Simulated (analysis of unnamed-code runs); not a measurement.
# Levels of Cd_S(1) in a monolayer of CdPS₃

Cd on an S site (Cd_S(1)) in a single layer of CdPS₃, cut from the C2/m crystal, in a cell of 40 atoms before the defect (PBE). Dots mark filled levels, two electrons each. The number in brackets tells inequivalent sites apart, in the order of the run's input.

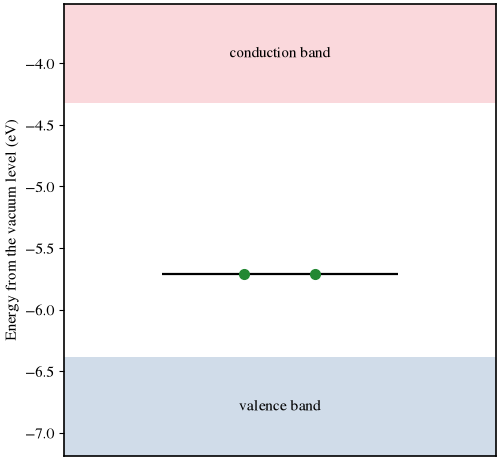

The host's gap runs from 6.39 to 4.32 eV below the vacuum, so it is 2.07 eV wide. PBE makes the gap too small as a rule. More than 0.15 eV from its edges the defect has one filled level, 0.68 eV above the valence edge, and no empty one. One more level (one filled) lies closer to the band edges and is left out, since in such a cell it can't be told from the host's. The layer was cut from the bulk crystal; whether it can stand alone isn't tested. These are one-particle levels of the neutral defect at the zone centre; they show where charge could go, not at which Fermi level the charge changes.

Values given without a source come from calculations.

Wall times in the study that this comes from, which may hold more runs than are used here (PBE, cutoff 420 eV), all on 4 threads of Arm Neoverse V2, shared host:

| run | formula | atoms | k-mesh | wall time |
| --- | --- | --- | --- | --- |
| cell relaxation | CdPS3 | 10 | 6×6×1 | 51 s |
| SCF | CdPS3 | 40 | 2×2×1 | 16 s |
| relaxation of atoms | CdPS3 | 40 | 2×2×1 | 1.9 min |
| SCF and bands | CdPS3 | 10 | 4×4×1 | 29 s |
| relaxation of atoms | Cd9P8S23 | 40 | 2×2×1 | 15 min |
| SCF and DOS | Cd9P8S23 | 40 | 2×2×1 | 2.8 min |
